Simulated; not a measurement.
Run report: NaSiNH5 (charge +1), single-point calculation

- system: NaSiNH5, charge +1
- method: RKS B3LYP-D4/def2-TZVPP

The geometry comes from this level: PBE0-D4/def2-TZVP.

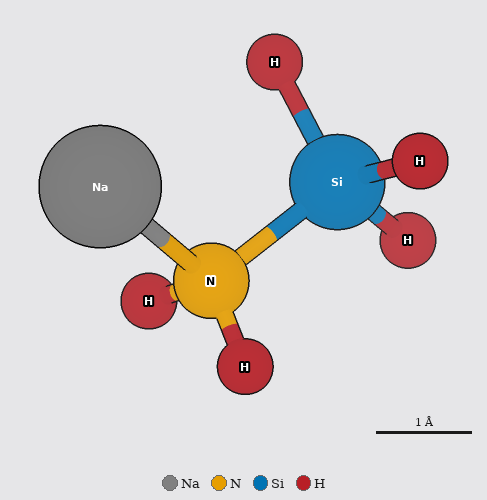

Fig. 1: The structure (ball-and-stick view, seen at a tilt). Sticks mark near contacts.

The input:
```yaml
crystal:
  periodic: [false, false, false]
  atoms:
    - {symbol: Na, position_ang: [2.554468, -1.539149, -1.170825]}
    - {symbol: N, position_ang: [0.937670, 0.036911, -0.510490]}
    - {symbol: Si, position_ang: [0.082510, -0.455511, 0.981059]}
    - {symbol: H, position_ang: [0.280381, 0.175229, -1.275188]}
    - {symbol: H, position_ang: [1.390230, 0.940079, -0.386447]}
    - {symbol: H, position_ang: [-0.935212, 0.528879, 1.405779]}
    - {symbol: H, position_ang: [1.150250, -0.612037, 1.996986]}
    - {symbol: H, position_ang: [-0.526301, -1.766848, 0.654873]}
basis:
  gaussian: {orbitals: def2-TZVPP}
total_charge: 1
hamiltonian: {xc: {name: B3LYP}, dispersion: d4}
```

Launched with:
```bash
dft run in.yaml --threads 2 --pin off --events-out ev --progress --plain --max-ram 4352MiB
```

The program's output:
```
Functional definition: B3LYP
  name "B3LYP"
  cite "Stephens, Devlin, Chabalowski & Frisch, J. Phys. Chem. 98, 11623 (1994) doi:10.1021/j100096a001"
  cite "Becke, Phys. Rev. A 38, 3098 (1988) doi:10.1103/PhysRevA.38.3098"
  cite "Lee, Yang & Parr, Phys. Rev. B 37, 785 (1988) doi:10.1103/PhysRevB.37.785"
  cite "Vosko, Wilk & Nusair, Can. J. Phys. 58, 1200 (1980) doi:10.1139/p80-159"
  parameter a0 = 0.2
  parameter ax = 0.72
  parameter ac = 0.81
  exchange = (1 - a0 - ax)*slater_x + ax*b88_x + a0*exact_x
  correlation = (1 - ac)*vwn_rpa_c + ac*lyp_c
1018 factors; their error is unknown
mean field evaluation 1: about -13847.0422 eV, gradient 9.3e1 eV
mean field evaluation 2: about -13795.7944 eV, gradient 1.4e2 eV
mean field evaluation 4: about -13863.0992 eV, gradient 4.6e0 eV
mean field evaluation 8: about -13863.1466 eV, gradient 4.8e-2 eV
mean field evaluation 16: about -13863.1781 eV, gradient 3.8e-5 eV
mean field -13863.17810543 eV, -509.4623985748 hartree, gradient 3.8e-5 eV, S^2 0.000000; 0 other end points of the search recorded, 0 dependent functions left out
reference -13863.17839867 eV, -509.4624093513 hartree; 18, 18 occupied and 157, 157 virtual orbitals, 1018 factors
Total energy: -13863.36059729 eV, -509.4691050271 hartree
```

Results in brief:

| quantity | value |
| --- | --- |
| outcome | converged |
| total energy | −13863.3606 eV |
| mean-field energy | −13863.1784 eV |
| dispersion energy | −0.1822 eV |
| SCF solution under orbital rotations | stable |
| hardware | 2 threads of AMD EPYC, 31 GiB of memory available, shared host |
| wall time | 1.1 s (CPU time 2 s) |
| peak memory | 0.38 GiB |
